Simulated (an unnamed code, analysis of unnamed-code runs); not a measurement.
# TaAlO4 (C2/m), nudged elastic band: V_O hop (2.5 Å) (q = 0), part 2 of 4

How high is the barrier when O changes place in TaAlO4 (C2/m)? The case: V_O hop (2.5 Å), charge 0, in a cell of 48 host atoms with 1 O taken out.

unnamed code; plane-wave PAW DFT, LDA; nudged elastic band between two relaxed defect structures.

So far: Starting point; Relaxation of the start point, charge 0.

### Step 3. Relaxation of the end point, charge 0

Level of this step: plane-wave PAW DFT, LDA; relaxation of all atoms of a defect supercell (unnamed code).

The end point is relaxed in the same cell and settings, so that the two energies compare.

q0.end/input.yaml reads:

```yaml
crystal:
  lattice:
    - [-1.95138911, 3.74990733, 6.0985647]
    - [10.10038375, 0.0, 6.1005977]
    - [12.05177286, 3.74990733, 0.00203299]
  atoms:
    - { symbol: Ta, position: [0.06302152, 0.16895866, 0.43697848] }
    - { symbol: Ta, position: [0.06302152, 0.16895866, 0.93697848] }
    - { symbol: Ta, position: [0.56302152, 0.66895866, 0.43697848] }
[... 2 atom lines left out ...]
    - { symbol: Ta, position: [0.43697848, 0.33104134, 0.56302152] }
[... 3 atom lines left out ...]
    - { symbol: Al, position: [0.31007227, 0.51089678, 0.68992773] }
[... 4 atom lines left out ...]
    - { symbol: Al, position: [0.68992773, 0.48910322, 0.31007227] }
[... 1 atom line left out ...]
    - { symbol: O, position: [0.27995597, 0.92200693, 0.22004403] }
[... 2 atom lines left out ...]
    - { symbol: O, position: [0.77995597, 0.42200693, 0.72004403] }
    - { symbol: O, position: [0.22004403, 0.57799307, 0.27995597] }
[... 2 atom lines left out ...]
    - { symbol: O, position: [0.72004403, 0.07799307, 0.77995597] }
[... 5 atom lines left out ...]
    - { symbol: O, position: [0.403509, 0.461323, 0.596491] }
[... 2 atom lines left out ...]
    - { symbol: O, position: [0.30752488, 0.16616639, 0.69247512] }
[... 8 atom lines left out ...]
    - { symbol: O, position: [0.56023121, 0.29760417, 0.43976879] }
[... 2 atom lines left out ...]
    - { symbol: O, position: [0.43976879, 0.70239583, 0.56023121] }
[... 1 atom line left out ...]
    - { symbol: O, position: [0.93976879, 0.20239583, 0.56023121] }
basis:
  ecutwfc: 420
  xc_grid: 2
hamiltonian:
  xc: lda
kpoints:
  mp_grid: { grid: [1, 1, 1] }
scf:
  occupations: { method: fixed }
  max_iter: 60
output:
  forces: true
relax:
  f_tol: 0.02
  max_steps: 70
  random_displacement: { amplitude: 0.03, seed: 3758 }
```

Command:

```bash
$ dft run input.yaml --threads 4 --pin off --max-ram 7536MiB --backend cpu --events-out ev --progress --plain --runs-dir out
```

Numbers of over 12 decimals in the logs are rounded to 6 here.

Log:

```text
[...]
Crystal: 47 atoms, lattice volume = 551.255 Å³
Basis set: ecut = 420 eV, 10815 PW (Γ), exchange–correlation on 100×160×180 points (8 copies of the dense FFT grid, shifted against one another)
Bands: 204, of which v1, the nominal top of the filled ones, is band 157 counted from 1 (156 counted from 0)
Symmetry: 1 space group operations
k-points: 1
[...]
SCF iter   1: F=—  HF=-98838.455355 eV  |F-HF|=—  |Δ(HF+E_count)|=         —  Δρ=2.07e-2  dr2=2.52e0  ethr=1.77e-3  ⟨swp⟩=6.0  Hψ=745  notcnv=0  defer=45
[...]
SCF iter   8: F=-98837.832081 eV  HF=-98837.832083 eV  |F-HF|=1.84e-6  |Δ(HF+E_count)|=   1.98e-6  Δρ=3.02e-5  dr2=5.99e-6  ethr=3.18e-9  ⟨swp⟩=5.0  Hψ=616  notcnv=0
SCF 1 converged in 8 iterations: F = -98837.832081 eV  dr2 = 5.99e-6
[...]
--- Relaxed structure (7 steps of the walk, 7 accepted, 0 SCFs on fresh bases) ---
  F+E_penalty+E_count = -98838.43920110 eV   max|allowed force component| = 1.467e-2 eV/Å
  atoms:
    - { symbol: Ta, position: [0.062000, 0.170186, 0.435846] }
    - { symbol: Ta, position: [0.063678, 0.168419, 0.936487] }
    - { symbol: Ta, position: [0.564969, 0.664628, 0.435208] }
[...]
- { symbol: Ta, position: [0.437356, 0.331809, 0.562799] }
[...]
- { symbol: Al, position: [0.310876, 0.510823, 0.689262] }
[...]
- { symbol: Al, position: [0.685653, 0.493807, 0.314418] }
    [... 1 atom left out ...]
    - { symbol: O, position: [0.286029, 0.919402, 0.219120] }
[...]
- { symbol: O, position: [0.781048, 0.424402, 0.714129] }
    - { symbol: O, position: [0.219270, 0.578259, 0.280998] }
    [... 2 atoms left out ...]
    - { symbol: O, position: [0.719142, 0.078375, 0.780874] }
    [... 5 atoms left out ...]
    - { symbol: O, position: [0.407409, 0.464995, 0.592745] }
    [... 14 atoms left out ...]
    - { symbol: O, position: [0.437764, 0.698897, 0.562386] }
    [... 2 atoms left out ...]
[key lines of the parts left out:]
SCF converged after 7 iterations
Free energy (F): -98838.439201 eV
Fermi energy:    8.889292 eV
```

The job ended after 16 s (4 threads of Arm Neoverse V2, shared host; peak memory 0.64 GiB).

Relaxation path:

| step | energy less that of the first step (eV) | largest force component (eV/Å) |
| --- | --- | --- |
| 1 | 0.0000 | 2.2944 |
| 2 | -0.4504 | 0.6601 |
| 3 | -0.5394 | 0.4564 |
| 4 | -0.5933 | 0.1602 |
| 5 | -0.6059 | 0.0501 |
| 6 | -0.6069 | 0.0288 |
| 7 | -0.6071 | 0.0147 |

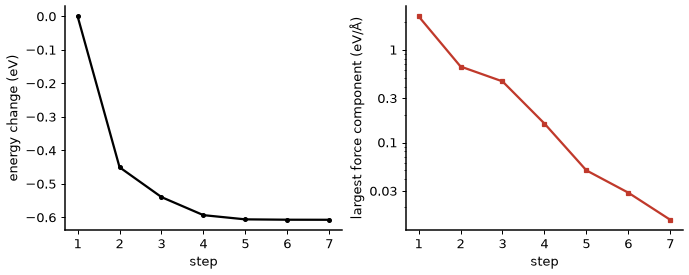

Energy and largest force along the relaxation.

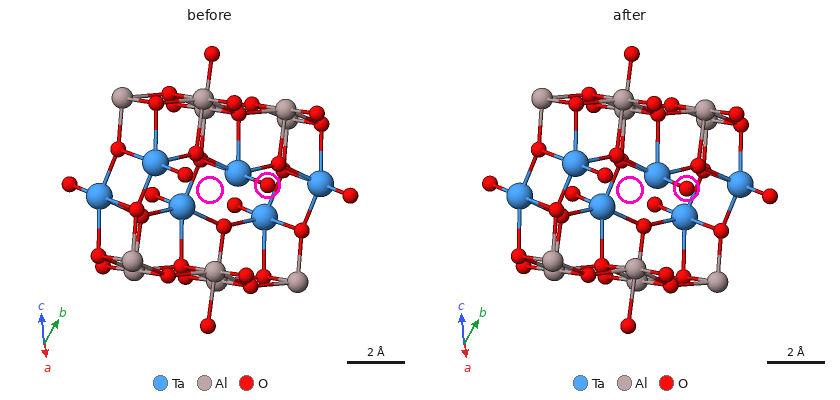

Before and after: the atoms that start within 5 Å of the centre. O38, which moves most, is ringed if it is among them. A ring with no atom in it marks the middle of the ideal hop.

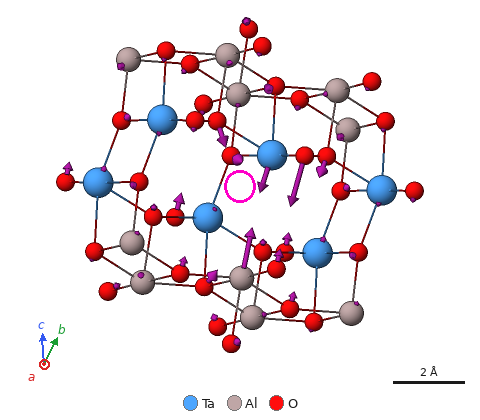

Displacements in the relaxation from the typed sites near the centre, exaggerated; the longest in the cell stands for 0.12 Å. A ring marks the middle of the ideal hop wherever no atom is near it.

The atoms that moved most (Å, from the sites as typed, ahead of the random displacement):

| atom | dx | dy | dz | length |
| --- | --- | --- | --- | --- |
| O38 | -0.115 | 0.000 | -0.017 | 0.116 |
| Al15 | 0.108 | 0.000 | 0.001 | 0.108 |
| Ta3 | -0.069 | 0.000 | -0.016 | 0.071 |
| O17 | -0.049 | 0.019 | 0.020 | 0.056 |
| O20 | -0.049 | -0.019 | 0.020 | 0.056 |
| O30 | -0.015 | 0.000 | 0.045 | 0.047 |
| O33 | 0.046 | 0.000 | 0.005 | 0.046 |
| O42 | 0.030 | 0.000 | 0.035 | 0.045 |

Neighbours of O30 at the end:

| atom | distance (Å) |
| --- | --- |
| Al10 | 1.841 |
| Ta6 | 1.874 |
| Ta3 | 2.187 |
| O45 | 2.520 |
| O37 | 2.690 |
| O17 | 2.771 |
| O20 | 2.771 |
| O43 | 2.880 |
| O40 | 2.880 |
| O33 | 2.893 |

Read from the output:

| Property | Result |
| --- | --- |
| free energy | -98838.4392 eV |
| largest move from the ideal geometry of this structure, a common shift of the far atoms taken out | 0.1220 Å |

The relaxation gained 0.607 eV and ended with a largest force component of 0.015 eV/Å. The end lies within 1 meV of the start.

(Part 2 of 4 ends here.)

[Logs are printed without paths, hosts, clocks, repeated set-up lines and the standing remarks that a program may print on its own settings, such as how far it seeks lower states.]

[Hosts, paths, dates, database ids (printed as entryN), source tags and the programs' standing remarks are cut or masked in the printed files.]
